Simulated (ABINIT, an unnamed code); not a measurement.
**Converging GW for Bi2O3 (R-3c) in ABINIT**

Wanted: a converged G0W0 gap of Bi2O3 (R-3c), or an estimate of the limit.

Calculated with ABINIT 10.8.3; PBEsol and many-body steps on it, plane waves.

## Step 1: Set-up

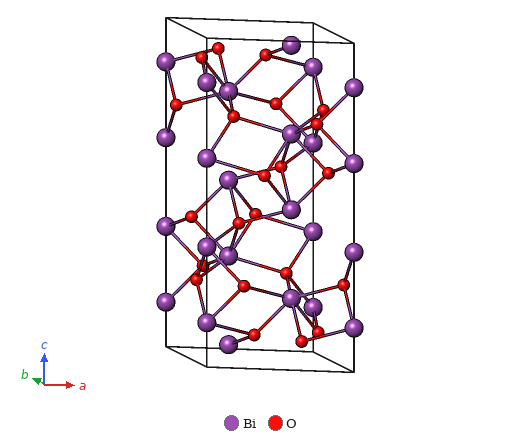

Start, viewed slightly off an axis; bismuth purple, oxygen red. This picture shows the conventional cell, with its axes. Some periodic images of atoms are drawn too.

The cell and positions are those that the Materials Project relaxed with its own functionals (PBE, PBE+U or r2SCAN), kept fixed. Spin-orbit coupling is left out unless a step names it.

## Step 2: Empty states on the mesh, 2×2×2 mesh, 470 bands

This step: ABINIT 10.8.3; DFT, PBEsol, plane waves, norm-conserving pseudopotentials.

The sums over transitions need many empty states on a uniform mesh; this step solves for them.

File run.abi:

```
acell 3*1.0 Angstrom
rprim 
  3.168184929186 1.829152421708 4.617593938700
  -3.168184929186 1.829152421708 4.617593938700
  0.000000000000 -3.658304843416 4.617593938700
ntypat 2
znucl 83 8
natom 10
typat 1 1 1 1 2 2 2 2 2 2
xred 
  0.865141990000 0.865141990000 0.865141990000
  0.634858010000 0.634858010000 0.634858010000
  0.365141990000 0.365141990000 0.365141990000
  0.134858010000 0.134858010000 0.134858010000
  0.502239760000 0.997760240000 0.250000000000
  0.250000000000 0.502239760000 0.997760240000
  0.997760240000 0.250000000000 0.502239760000
  0.002239760000 0.750000000000 0.497760240000
  0.750000000000 0.497760240000 0.002239760000
  0.497760240000 0.002239760000 0.750000000000
pp_dirpath "pseudos"
pseudos "Bi.upf, O.upf"
ecut 42
ngkpt 2 2 2
nshiftk 1
shiftk 0 0 0
kptopt 1
chksymbreak 0
iscf -2
irdden 1
istwfk *1
nband 470
nbdbuf 42
tolwfr 1e-09
nstep 60
prtvol 0
indata_prefix "in"
outdata_prefix "out"
tmpdata_prefix "tmp"
```

Command:

```sh
> OMP_NUM_THREADS=1 mpirun -n 8 abinit run.abi > log
```

Numbers of over 12 decimals in the logs are rounded to 6 here.

The program printed:

```text
.Version 10.8.3 of ABINIT. v10.8.2 released Aug 2026.

 Symmetries : space group R-3 c (#167); Bravais hR (rhombohedral)
[... echo of the input left out ...]
== DATASET  1 ==================================================================
-   mpi_nproc: 8, omp_nthreads: 1 (-1 if OMP is not activated)
-    --> not optimal distribution: autoparal keyword recommended in input file <--

--- !DatasetInfo
iteration_state: {dtset: 1, }
dimensions: {natom: 10, nkpt: 4, mband: 470, nsppol: 1, nspinor: 1, nspden: 1, mpw: 14120, }
cutoff_energies: {ecut:  42.0, pawecutdg:  -1.0, }
[...]
3.77111    3.77111    3.77221    3.77226    3.78889    3.78891    3.79901    3.80275
   3.80495    3.80506    3.81516    3.81542    3.82214    3.82840    3.82854    3.82904
   3.83788    3.84384    3.85158    3.85175    3.85214    3.90094
 prteigrs : prtvol=0 or 1, do not print more k-points.

== END DATASET(S) ==============================================================
================================================================================

 -outvars: echo values of variables after computation  --------
            nband         470
             nkpt           4
          spgroup         167
 [... the other variables as echoed above ...]

 Calculation completed.
```

It took 7.7 min on 8 MPI ranks of Arm Neoverse V2, shared host; peak memory 1.5 GiB.

Numbers from this step:

- gap: 2.379 eV
- k of the valence top: 0, 0, 0
- k of the conduction bottom: 0.5, 0.5, 0
- least direct gap: 2.762 eV
- k points computed: 4
- lowest point of the top converged band, above the valence top: 89.6768 eV

On this mesh the gap is 2.379 eV.

The density comes from a self-consistent run that is not shown.

## Step 3: Screening, 2×2×2 mesh, 109 bands, screening to 76.2 eV

The RPA dielectric matrix is built and inverted for each q.

This step: RPA screening on PBEsol, plane waves, norm-conserving pseudopotentials.

run.abi: that of step 2 with these lines changed.

```diff
@@ -28,10 +28,11 @@
 chksymbreak 0
-iscf -2
-irdden 1
 istwfk *1
-nband 470
-nbdbuf 42
-tolwfr 1e-09
-nstep 60
-prtvol 0
+occopt 1
+irdwfk 1
+optdriver 3
+nband 109
+ecuteps 2.8
+inclvkb 2
+awtr 1
+symchi 1
 indata_prefix "in"
```

The program printed:

```text
.Version 10.8.3 of ABINIT. v10.8.2 released Aug 2026.

 Symmetries : space group R-3 c (#167); Bravais hR (rhombohedral)
[... echo of the input left out ...]
== DATASET  1 ==================================================================
-   mpi_nproc: 8, omp_nthreads: 1 (-1 if OMP is not activated)

--- !DatasetInfo
iteration_state: {dtset: 1, }
dimensions: {natom: 10, nkpt: 4, mband: 109, nsppol: 1, nspinor: 1, nspden: 1, mpw: 14120, }
cutoff_energies: {ecut:  42.0, pawecutdg:  -1.0, }
electrons: {nelect:   1.28000000E+02, charge:   0.00000000E+00, occopt:   1.00000000E+00, tsmear:   1.00000000E-02, }

 SCREENING: Calculation of the susceptibility and dielectric matrices

 Based on a program developped by R.W. Godby, V. Olevano, G. Onida, and L. Reining.
 Incorporated in ABINIT by V. Olevano, G.-M. Rignanese, and M. Torrent.
.Using double precision arithmetic ; gwpc =  8

[... cell and pseudopotentials left out ...]
--------------------------------------------------------------------------------

 ==== K-mesh for the wavefunctions ====
 Number of points in the irreducible wedge :     4
[... list of points left out ...]
 Together with 12 symmetry operations and time-reversal symmetry
 yields     8 points in the full Brillouin Zone.

 ==== Q-mesh for the screening function ====
 Number of points in the irreducible wedge :     4
[... list of points left out ...]
 Together with 12 symmetry operations and time-reversal symmetry
 yields     8 points in the full Brillouin Zone.

 setmesh: FFT mesh size selected  =    48x   48x   48
          total number of points  =       110592

 vcoul_init : cutoff-mode = AUXILIARY_FUNCTION
 q-points for optical limit:   1
     1)      0.000010    0.000020    0.000030

- screening: taking advantage of time-reversal symmetry
- Maximum band index for partially occupied states nbvw = 64
- Remaining bands to be divided among processors   nbcw = 45
- Number of bands treated by each node ~5

 Number of electrons calculated from density =  128.0000; Expected =  128.0000
 average of density, n =  0.118137
 r_s =    1.2643
 omega_plasma =   33.1550 [eV]

 calculating chi0 at frequencies [eV] :
  1    0.000000E+00    0.000000E+00
  2    0.000000E+00    3.315497E+01

--------------------------------------------------------------------------------
  q-point number  1        q = ( 0.000000, 0.000000, 0.000000) [r.l.u.]
--------------------------------------------------------------------------------
[... chi0 elements left out ...]
 For q-point:  0.000010 0.000020 0.000030
  dielectric constant =   6.9562
  dielectric constant without local fields =   7.6561

  Average fulfillment of the sum rule on Im[epsilon] for q-point    1 :     21.56  [%]
[... wings left out ...]
  q-point number  2        q = ( 0.500000, 0.000000, 0.000000) [r.l.u.]
--------------------------------------------------------------------------------
[... chi0 elements left out ...]
  Average fulfillment of the sum rule on Im[epsilon] for q-point    2 :     27.59  [%]

 [... 2 further q-points ...]
```

Wall time 38 s (8 MPI ranks); peak memory 5.8 GiB; 5 min of CPU time.

Numbers from this step:

```
ε∞ with local fields, on this mesh, along the program's q direction : 6.956
the same without local fields                                       : 7.656
plasma frequency                                                    : 33.16 eV
plane waves in the screening matrix                                 : 241
```

Local fields lower ε∞ by 9 %. On a Γ-centred mesh this coarse the value itself is usually too large, while a short band sum pulls it down.

## Step 4: 109 bands, 76.2 eV

The self-energy is evaluated for the states that the input lists, and the levels follow from it, in one-shot runs by the linearised quasiparticle equation.

This step: G0W0 on PBEsol, plane waves, norm-conserving pseudopotentials.

run.abi: that of step 3 with these lines changed.

```diff
@@ -31,8 +31,19 @@
 irdwfk 1
-optdriver 3
+optdriver 4
 nband 109
+gwcalctyp 0
+ecutsigx 42
+symsigma 1
+nkptgw 3
+kptgw 
+  0.0000000000 0.0000000000 0.0000000000
+  0.5000000000 0.5000000000 0.0000000000
+  0.5000000000 0.5000000000 0.5000000000
+bdgw 
+  63 66
+  63 66
+  63 66
 ecuteps 2.8
-inclvkb 2
-awtr 1
-symchi 1
+irdscr 1
+ppmodel 1
 indata_prefix "in"
```

The program printed:

```text
.Version 10.8.3 of ABINIT. v10.8.2 released Aug 2026.

 Symmetries : space group R-3 c (#167); Bravais hR (rhombohedral)
[... echo of the input left out ...]
== DATASET  1 ==================================================================
-   mpi_nproc: 8, omp_nthreads: 1 (-1 if OMP is not activated)

--- !DatasetInfo
iteration_state: {dtset: 1, }
dimensions: {natom: 10, nkpt: 4, mband: 109, nsppol: 1, nspinor: 1, nspden: 1, mpw: 14120, }
cutoff_energies: {ecut:  42.0, pawecutdg:  -1.0, }
electrons: {nelect:   1.28000000E+02, charge:   0.00000000E+00, occopt:   1.00000000E+00, tsmear:   1.00000000E-02, }

 SIGMA: Calculation of the GW corrections

 Based on a program developped by R.W. Godby, V. Olevano, G. Onida, and L. Reining.
 Incorporated in ABINIT by V. Olevano, G.-M. Rignanese, and M. Torrent.
.Using double precision arithmetic ; gwpc =  8

[... cell and pseudopotentials left out ...]
--------------------------------------------------------------------------------

 ==== K-mesh for the wavefunctions ====
 Number of points in the irreducible wedge :     4
[... list of points left out ...]
 Together with 12 symmetry operations and time-reversal symmetry
 yields     8 points in the full Brillouin Zone.

 ==== Q-mesh for screening function ====
 Number of points in the irreducible wedge :     4
[... list of points left out ...]
 Together with 12 symmetry operations and time-reversal symmetry
 yields     8 points in the full Brillouin Zone.

 vcoul_init : cutoff-mode = AUXILIARY_FUNCTION
 q-points for optical limit:   1
     1)      0.000010    0.000020    0.000030
 setmesh: FFT mesh size selected  =    72x   72x   72
          total number of points  =       373248

 Number of electrons calculated from density =  128.0000; Expected =  128.0000
 average of density, n =  0.118137
 r_s =    1.2643
 omega_plasma =   33.1550 [eV]

 === KS Band Gaps ===
  >>>> For spin  1
   Minimum direct gap =   2.7622 [eV], located at k-point      :   0.5000  0.5000  0.5000
   Fundamental gap    =   2.3789 [eV], Top of valence bands at :   0.0000  0.0000  0.0000
                                       Bottom of conduction at :   0.5000  0.5000  0.0000
 SIGMA fundamental parameters:
 PLASMON POLE MODEL  1
 number of plane-waves for SigmaX                14101
 number of plane-waves for SigmaC and W            241
 number of plane-waves for wavefunctions         14101
 number of bands                                   109
 number of independent spin polarizations            1
 number of spinorial components                      1
 number of k-points in IBZ                           4
 number of q-points in IBZ                           4
 number of symmetry operations                      12
 number of k-points in BZ                            8
 number of q-points in BZ                            8
 number of frequencies for dSigma/dE                 9
 frequency step for dSigma/dE [eV]                0.25
 number of omega for Sigma on real axis              0
 max omega for Sigma on real axis  [eV]           0.00
 zcut for avoiding poles [eV]                     0.10

 EPSILON^-1 parameters (SCR file):
 dimension of the eps^-1 matrix on file            241
 dimension of the eps^-1 matrix used               241
 number of plane-waves for wavefunctions         14101
 number of bands                                   109
 number of q-points in IBZ                           4
 number of frequencies                               2
 number of real frequencies                          1
 number of imag frequencies                          1

 matrix elements of self-energy operator (all in [eV])

 Perturbative Calculation

--- !SelfEnergy_ee
iteration_state: {dtset: 1, }
kpoint     : [   0.000,    0.000,    0.000, ]
spin       : 1
KS_gap     :    3.367
QP_gap     :    4.312
Delta_QP_KS:    0.945
data: !SigmaeeData |
     Band     E0 <VxcDFT>   SigX SigC(E0)      Z dSigC/dE  Sig(E)    E-E0       E
       63   7.460 -19.087 -22.818   4.532   0.766  -0.305 -18.474   0.613   8.073
       64   7.954 -19.880 -23.532   4.567   0.763  -0.310 -19.181   0.698   8.652
       65  11.320 -13.601  -9.271  -2.344   0.828  -0.208 -11.958   1.644  12.964
       66  11.320 -13.601  -9.271  -2.344   0.828  -0.208 -11.958   1.644  12.964

--- !SelfEnergy_ee
iteration_state: {dtset: 1, }
kpoint     : [   0.500,    0.500,    0.000, ]
spin       : 1
KS_gap     :    2.783
QP_gap     :    3.468
Delta_QP_KS:    0.685
data: !SigmaeeData |
     Band     E0 <VxcDFT>   SigX SigC(E0)      Z dSigC/dE  Sig(E)    E-E0       E
       63   7.487 -19.284 -22.830   4.389   0.767  -0.303 -18.637   0.647   8.135
       64   7.550 -19.338 -22.524   4.111   0.773  -0.294 -18.623   0.715   8.265
[...]
--- !SelfEnergy_ee
iteration_state: {dtset: 1, }
kpoint     : [   0.500,    0.500,    0.500, ]
spin       : 1
KS_gap     :    2.762
QP_gap     :    3.634
Delta_QP_KS:    0.872
data: !SigmaeeData |
     Band     E0 <VxcDFT>   SigX SigC(E0)      Z dSigC/dE  Sig(E)    E-E0       E
[...]
64   7.663 -19.434 -23.183   4.589   0.765  -0.307 -18.791   0.643   8.306
       65  10.425 -13.500  -9.462  -2.214   0.830  -0.204 -11.985   1.515  11.940
       66  10.425 -13.500  -9.462  -2.214   0.830  -0.204 -11.985   1.515  11.940

== END DATASET(S) ==============================================================
================================================================================

 -outvars: echo values of variables after computation  --------
           etotal      0.0000000000E+00
            nband         109
             nkpt           4
          spgroup         167
 [... the other variables as echoed above ...]

 Calculation completed.
```

It took 7.6 s on 8 MPI ranks; peak memory 3.4 GiB; 60 s of CPU time.

Numbers from this step:

```
G0W0 gap on the points computed              : 3.081 eV
starting gap on the mesh                     : 2.379 eV
k of the valence top                         : 0, 0, 0
k of the conduction bottom                   : 0.5, 0.5, 0
Z at the valence top                         : 0.763
Z at the conduction bottom                   : 0.823
least direct G0W0 gap on the computed points : 3.468 eV
```

The gap on the mesh goes from 2.38 eV to 3.08 eV, a correction of +0.70 eV.

## Step 5: Screening, 2×2×2 mesh, 212 bands, screening to 141.5 eV

This step: RPA screening on PBEsol, plane waves, norm-conserving pseudopotentials.

run.abi: that of step 4 with these lines changed.

```diff
@@ -31,19 +31,8 @@
 irdwfk 1
-optdriver 4
-nband 109
-gwcalctyp 0
-ecutsigx 42
-symsigma 1
-nkptgw 3
-kptgw 
-  0.0000000000 0.0000000000 0.0000000000
-  0.5000000000 0.5000000000 0.0000000000
-  0.5000000000 0.5000000000 0.5000000000
-bdgw 
-  63 66
-  63 66
-  63 66
-ecuteps 2.8
-irdscr 1
-ppmodel 1
+optdriver 3
+nband 212
+ecuteps 5.2
+inclvkb 2
+awtr 1
+symchi 1
 indata_prefix "in"
```

The program printed:

```text
.Version 10.8.3 of ABINIT. v10.8.2 released Aug 2026.

 Symmetries : space group R-3 c (#167); Bravais hR (rhombohedral)
[... echo of the input left out ...]
== DATASET  1 ==================================================================
-   mpi_nproc: 8, omp_nthreads: 1 (-1 if OMP is not activated)

--- !DatasetInfo
iteration_state: {dtset: 1, }
dimensions: {natom: 10, nkpt: 4, mband: 212, nsppol: 1, nspinor: 1, nspden: 1, mpw: 14120, }
cutoff_energies: {ecut:  42.0, pawecutdg:  -1.0, }
electrons: {nelect:   1.28000000E+02, charge:   0.00000000E+00, occopt:   1.00000000E+00, tsmear:   1.00000000E-02, }

 SCREENING: Calculation of the susceptibility and dielectric matrices

 Based on a program developped by R.W. Godby, V. Olevano, G. Onida, and L. Reining.
 Incorporated in ABINIT by V. Olevano, G.-M. Rignanese, and M. Torrent.
.Using double precision arithmetic ; gwpc =  8

[... cell and pseudopotentials left out ...]
--------------------------------------------------------------------------------

 ==== K-mesh for the wavefunctions ====
 Number of points in the irreducible wedge :     4
[... list of points left out ...]
 Together with 12 symmetry operations and time-reversal symmetry
 yields     8 points in the full Brillouin Zone.

 ==== Q-mesh for the screening function ====
 Number of points in the irreducible wedge :     4
[... list of points left out ...]
 Together with 12 symmetry operations and time-reversal symmetry
 yields     8 points in the full Brillouin Zone.

 setmesh: FFT mesh size selected  =    48x   48x   48
          total number of points  =       110592

 vcoul_init : cutoff-mode = AUXILIARY_FUNCTION
 q-points for optical limit:   1
     1)      0.000010    0.000020    0.000030

- screening: taking advantage of time-reversal symmetry
- Maximum band index for partially occupied states nbvw = 64
- Remaining bands to be divided among processors   nbcw = 148
- Number of bands treated by each node ~18

 Number of electrons calculated from density =  128.0000; Expected =  128.0000
 average of density, n =  0.118137
 r_s =    1.2643
 omega_plasma =   33.1550 [eV]

 calculating chi0 at frequencies [eV] :
  1    0.000000E+00    0.000000E+00
  2    0.000000E+00    3.315497E+01

--------------------------------------------------------------------------------
  q-point number  1        q = ( 0.000000, 0.000000, 0.000000) [r.l.u.]
--------------------------------------------------------------------------------
[... chi0 elements left out ...]
 For q-point:  0.000010 0.000020 0.000030
  dielectric constant =   6.9229
  dielectric constant without local fields =   7.8596

  Average fulfillment of the sum rule on Im[epsilon] for q-point    1 :     53.70  [%]
[... wings left out ...]
  q-point number  2        q = ( 0.500000, 0.000000, 0.000000) [r.l.u.]
--------------------------------------------------------------------------------
[... chi0 elements left out ...]
  Average fulfillment of the sum rule on Im[epsilon] for q-point    2 :     60.34  [%]

 [... 2 further q-points ...]
```

It took 2.1 min on 8 MPI ranks; peak memory 7 GiB; 17 min of CPU time.

Numbers from this step:

```yaml
eps_infinity_with_local_fields_on_this_mesh_along_the_program_s_q_direction: 6.923
the_same_without_local_fields: 7.860
plasma_frequency: 33.16 eV
plane_waves_in_the_screening_matrix: 609
```

(Part 1 of 2 ends here.)

[Paths, hosts, dates, memory and timing lines, banners, echoed tables and standing remarks are left out of the program output.]

[Logs are printed without paths, hosts, clocks, repeated set-up lines and the standing remarks that a program may print on its own settings, such as how far it seeks lower states.]

[Runs of the session that timed out or met a known fault of the program may be left out.]

[Hosts, paths, dates, database ids (printed as entryN), source tags and the programs' standing remarks are cut or masked in the printed files.]

[G0W0 gaps are taken among the corrected bands and points alone; a level outside them can change the order at an edge.]

[Where the unnamed code stands beside ABINIT at settings called matched, ABINIT's density can come from a denser mesh and the files from another edition; pairs whose starting gaps differed by over 0.03 eV were left out, so agreement reads better than it is.]
